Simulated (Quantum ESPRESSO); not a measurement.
# How the atoms sit in SiP₂

SiP₂ (space group Pa3̄, No. 205), a = 5.660 Å. The picture shows the structure after relaxing cell and atoms with LDA in Quantum ESPRESSO.

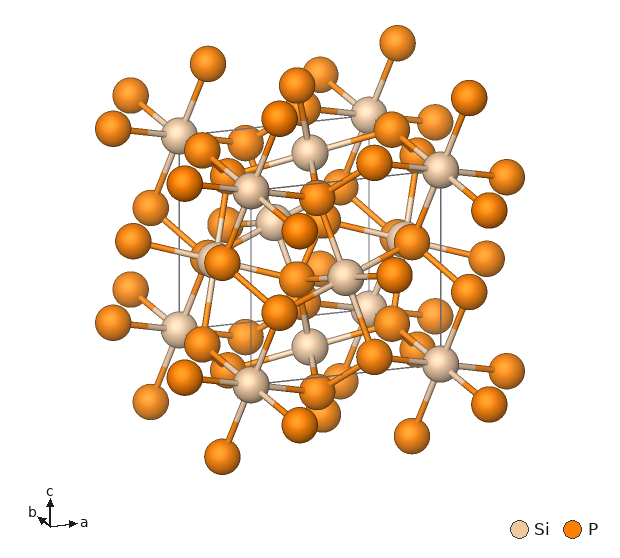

Thin lines mark the conventional cell. Atoms beyond the cell are drawn where they complete the neighbours of those inside.

**How many P atoms surround each Si, and how are they arranged?** Six P, at the corners of an octahedron, 2.38 Å away.

**And seen from P: to which atoms is it bound?** To one P and three Si.

Measured cost: 3.2 min on 4 MPI ranks of Arm Neoverse V1, shared host (Quantum ESPRESSO's pw.x, cell relaxation, LDA, SiP2, 12 atoms, k-mesh 6×6×6, cutoff 653.1 eV).

[This study's Quantum ESPRESSO runs used version 7.5.]
